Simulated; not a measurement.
# Single-point calculation, with input and output: PbF2

The run: single-point calculation of PbF2 (3 atoms in the cell). Method and program: DFT PBE, scalar-relativistic, plane waves, PAW, no spin polarisation.

The structure derives from a Materials Project entry. It belongs to a series of runs on one base structure; here: as before, with the keys of group limits set back to the reference's.

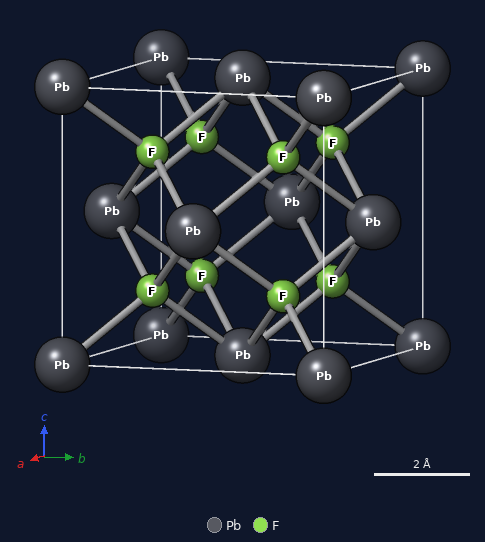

*The structure as given in the input (ball-and-stick view of the cell 4 times as large as that of the calculation, set on its symmetry axes, seen slightly off an axis).*

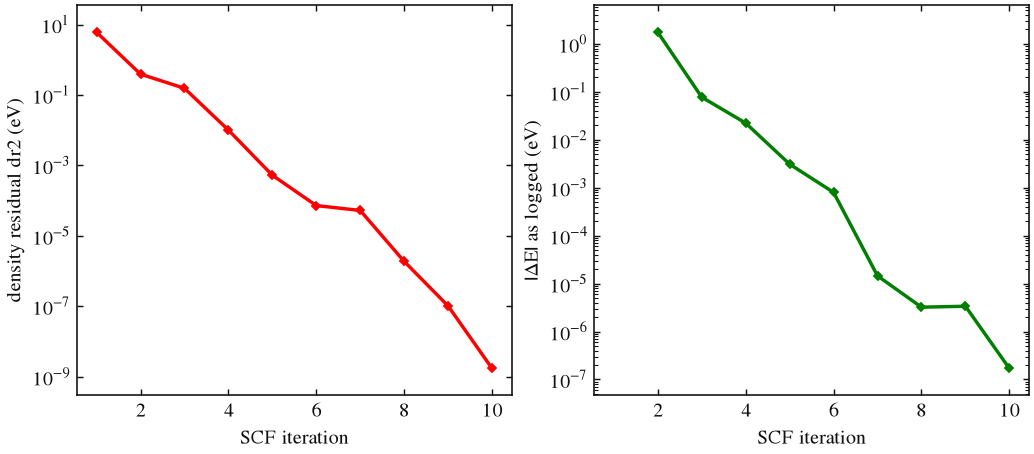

*Convergence of the self-consistent field: density residual dr2 and size of the energy change against the SCF iteration.*

The residual falls at every step.

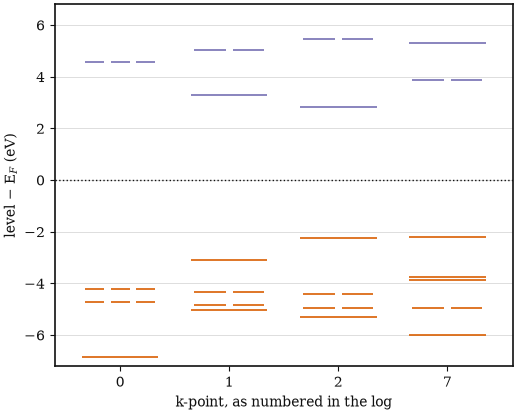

*Kohn–Sham levels near the Fermi level (dotted) at the few k-points that the log prints; levels within 0.02 eV of each other stand side by side.*

Among these points the highest filled and lowest empty levels are 5.02 eV apart; the gap on the full mesh, 4.42 eV, has an edge at a point that isn't printed.

The input that produced these results follows, with the program's output.

Input file:
```yaml
crystal:
  lattice:
    - [0.0, 2.9579484323, 2.9579484323]
    - [2.9579484323, 0.0, 2.9579484323]
    - [2.9579484323, 2.9579484323, 0.0]
  atoms:
    - { symbol: Pb, position: [0.0, 0.0, 0.0] }
    - { symbol: F, position: [0.75, 0.75, 0.75] }
    - { symbol: F, position: [0.25, 0.25, 0.25] }
basis:
  ecutwfc: "25 Ry"
kpoints:
  mp_grid: { grid: [4, 4, 4] }
hamiltonian:
  xc: pbe
scf:
  occupations: { method: gaussian, width: 0.1 }
  mixing: { ndim: 3 }
  initial_density: { chi_scale: 0, normalization: atom }
  max_iter: 73
output:
  forces: true
  stress: true
  eigenvalues: true
```

Run as:
```bash
dft run input.yaml --threads 1 --pin off --max-ram 1331MiB --backend cpu --events-out ev --progress --plain --runs-dir out
```

What the program printed:
```
Warning: basis.ecutwfc = 340.14232807485 eV is below the records' recommended 420 eV, and the density's cutoff is lower with it unless basis.ecutrho_ratio is high enough to keep the records' density cutoff: compare with a run at a higher cutoff
Engine: dft, x86_64-unknown-linux-gnu
Pseudopotentials: kind: paw
Pseudopotential: Pb, paw, valence charge 14, recommended cutoff 420 eV (normal), Pb.paw
Pseudopotential: F, paw, valence charge 7, recommended cutoff 420 eV (normal), F.paw
Functional definition: PBE
  parameter kappa = 0.804
  parameter beta = 0.06672455060314922
  exchange = pbe_x(kappa = kappa, mu = beta*pi^2/3)
  correlation = pbe_c(beta = beta)
Crystal: 3 atoms, lattice volume = 51.761 Å³
Basis set: ecut = 340.14232807485 eV, 725 PW (Γ), exchange–correlation on 54×54×54 points (8 copies of the dense FFT grid, shifted against one another)
Bands: 18, of which v1, the nominal top of the filled ones, is band 14 counted from 1 (13 counted from 0)
Symmetry: 48 space group operations
Space group: Fm-3m (ITA 225), of the structure as read, at distance tolerance 3.7e-5 Å
k-points: 8 of 64
Non-local potential: Pb, projectors of the file, l = 0: 2, l = 1: 2, l = 2: 2, l = 3: 2
Non-local potential: F, projectors of the file, l = 0: 2, l = 1: 2, l = 2: 1
PAW form: soft (Blöchl's): semilocal exchange-correlation on the pseudo side does not see the compensation charge
PAW one-centre angular grid: Pb, 590 points (default); XC on 64 Gauss nodes
PAW one-centre angular grid: F, 110 points (default); XC on 64 Gauss nodes
Initial density: superposition of atomic densities (neutral atoms: chi_scale 0, normalization atom)
Initial wavefunctions: pseudopotential atomic-orbital guess
Functional: x = pbe(κ = 0.804, μ = 0.2195149727645171), c = pbe(β = 0.06672455060314922)
SCF iter   1: F=—  HF=-13526.216144 eV  |F-HF|=—  |Δ(HF+E_count)|=         —  Δρ=1.06e-1  dr2=6.04e0  ethr=3.10e-3  ⟨swp⟩=5.5  Hψ=639  notcnv=0
preconditioner: auto → Resta (q_TF=auto, 2.463 Å⁻¹)  ε∞=3.3  [insulator: Δε(μ)=5.473 eV  Ē_g=17.937 eV  σ=0.100 eV  W_gap=1.00  n_scr=14 (ndim 3)  ℏωp=27.3 eV  f_vac=0.053  D(μ)=0.00/eV (n_scr^D=0)  ε∞_Penn≈3.3]
SCF iter   2: F=—  HF=-13524.463317 eV  |F-HF|=—  |Δ(HF+E_count)|=    1.75e0  Δρ=4.30e-2  dr2=3.91e-1  ethr=3.10e-3  ⟨swp⟩=2.9  Hψ=371  notcnv=0
SCF iter   3: F=—  HF=-13524.385905 eV  |F-HF|=—  |Δ(HF+E_count)|=   7.74e-2  Δρ=1.83e-2  dr2=1.55e-1  ethr=1.40e-3  ⟨swp⟩=2.0  Hψ=237  notcnv=0
SCF iter   4: F=—  HF=-13524.363608 eV  |F-HF|=—  |Δ(HF+E_count)|=   2.23e-2  Δρ=5.49e-3  dr2=1.01e-2  ethr=5.55e-4  ⟨swp⟩=2.9  Hψ=221  notcnv=0
SCF iter   5: F=—  HF=-13524.366705 eV  |F-HF|=—  |Δ(HF+E_count)|=   3.10e-3  Δρ=9.11e-4  dr2=5.27e-4  ethr=3.61e-5  ⟨swp⟩=2.5  Hψ=300  notcnv=0
SCF iter   6: F=—  HF=-13524.367504 eV  |F-HF|=—  |Δ(HF+E_count)|=   7.99e-4  Δρ=4.28e-4  dr2=7.24e-5  ethr=1.88e-6  ⟨swp⟩=2.0  Hψ=231  notcnv=0
SCF iter   7: F=—  HF=-13524.367518 eV  |F-HF|=—  |Δ(HF+E_count)|=   1.45e-5  Δρ=4.03e-4  dr2=5.26e-5  ethr=2.59e-7  ⟨swp⟩=2.0  Hψ=256  notcnv=0
SCF iter   8: F=—  HF=-13524.367515 eV  |F-HF|=—  |Δ(HF+E_count)|=   3.22e-6  Δρ=5.94e-5  dr2=1.88e-6  ethr=1.88e-7  ⟨swp⟩=2.0  Hψ=190  notcnv=0
SCF iter   9: F=—  HF=-13524.367519 eV  |F-HF|=—  |Δ(HF+E_count)|=   3.37e-6  Δρ=1.62e-5  dr2=1.02e-7  ethr=6.72e-9  ⟨swp⟩=2.0  Hψ=187  notcnv=0
SCF iter  10: F=-13524.367519 eV  HF=-13524.367519 eV  |F-HF|=2.85e-9  |Δ(HF+E_count)|=   1.70e-7  Δρ=2.14e-6  dr2=1.72e-9  ethr=3.57e-10  ⟨swp⟩=5.9  Hψ=671  notcnv=0
SCF 1 converged in 10 iterations: F = -13524.367519 eV  dr2 = 1.72e-9
  greatest PAW one-centre occupation: 0.984 electrons in one spin orbital (limit 2), on the Pb atom at site 0 (counted from 0), in its partial waves of l = 2
SCF converged after 10 iterations
Free energy (F): -13524.367519 eV
Harris-Foulkes:  -13524.367519 eV  (|F-HF|=2.85e-9)
Internal energy: -13524.367519 eV  (E = F + TS)
E sigma→0 (E₀):  -13524.367519 eV
Fermi energy:    7.324398 eV
--- Per-component energies (eV) ---
  E_band       = -121.453635
  E_kinetic    = 703.220089
  E_local      = -2247.677767  (includes V_loc(G=0)·N_el)
  E_nonlocal   = 493.261117
  E_hartree    = 863.574952
  E_xc         = -383.036299
  E_vxc        = -339.947958  (∫ρ·V_xc dr)
  E_paw        = -10800.670597  (= ΣΔE_a)
  E_vpaw       = -457.470748  (= ΣTr[D̂ρ^β])
  E_aug_tail   = 0.011039  (compensation charges beyond the density's cutoff)
  E_ewald      = -2153.050052
  E_smearing   = -0.000000  (= −TS)
  E_closure    = -0.000000  (closes the sum)
  Σ components = -13524.367519   (vs F -13524.367519, Δ=0.00e0)
--- Forces (eV/Å), atoms counted from 1 ---
  atom   1  Pb    -0.00000000     0.00000000     0.00000000
  atom   2  F      0.00000000    -0.00000000    -0.00000000
  atom   3  F      0.00000000     0.00000000    -0.00000000
  max |Σ_I F_I| component: 2.78e-17 eV/Å
--- Stress (GPa, compression-positive) ---
        3.058856      -0.000000      -0.000000
       -0.000000       3.058856       0.000000
       -0.000000      -0.000000       3.058856
  P = ⅓ Tr σ = 3.0589 GPa (30.589 kbar)
--- Band table (eV; the first three rows and the last of 8) ---
  k-point 0: bands = ["-16.0680", "-15.4438", "-9.3365", "-9.3365", "-9.3365", "-9.2763", "-9.2763", "0.4730", "2.5931", "2.5931", "2.5931", "3.0899", "3.0899", "3.0899", "11.9005", "11.9005", "11.9005", "15.7701"]
  k-point 1: bands = ["-15.9589", "-15.5428", "-9.3200", "-9.3200", "-9.2706", "-9.2706", "-9.2271", "-0.3031", "2.2775", "2.4827", "2.4827", "2.9988", "2.9988", "4.2350", "10.6308", "12.3452", "12.3452", "18.0023"]
  k-point 2: bands = ["-15.7800", "-15.7065", "-9.3192", "-9.3192", "-9.2488", "-9.2488", "-9.1235", "-0.8342", "2.0333", "2.3759", "2.3759", "2.9117", "2.9117", "5.0695", "10.1358", "12.8001", "12.8001", "18.3367"]
  k-point 7: bands = ["-15.7329", "-15.7329", "-9.2976", "-9.2664", "-9.2465", "-9.1764", "-9.1764", "-1.2982", "1.3381", "2.3850", "2.3850", "3.4449", "3.5713", "5.1150", "11.1845", "11.1845", "12.6140", "15.2840"]
```

Summary:

```tsv
quantity	value
outcome	converged
space group (tolerance 0.01 Å)	Fm-3m (225)
electrons treated	28
free energy	−13524.3675 eV
Fermi energy	7.324 eV
gap on the k-point mesh	4.42 eV
pressure	3.06 GPa
largest force (length of the vector)	under 0.001 eV/Å
hardware	1 thread of an x86-64 CPU, shared host
wall time	3.5 s
peak memory	0.28 GiB
```

Remarks:

Warnings of the run: the cutoff is below the recommended one. Spin–orbit coupling is left out, which matters for Pb.
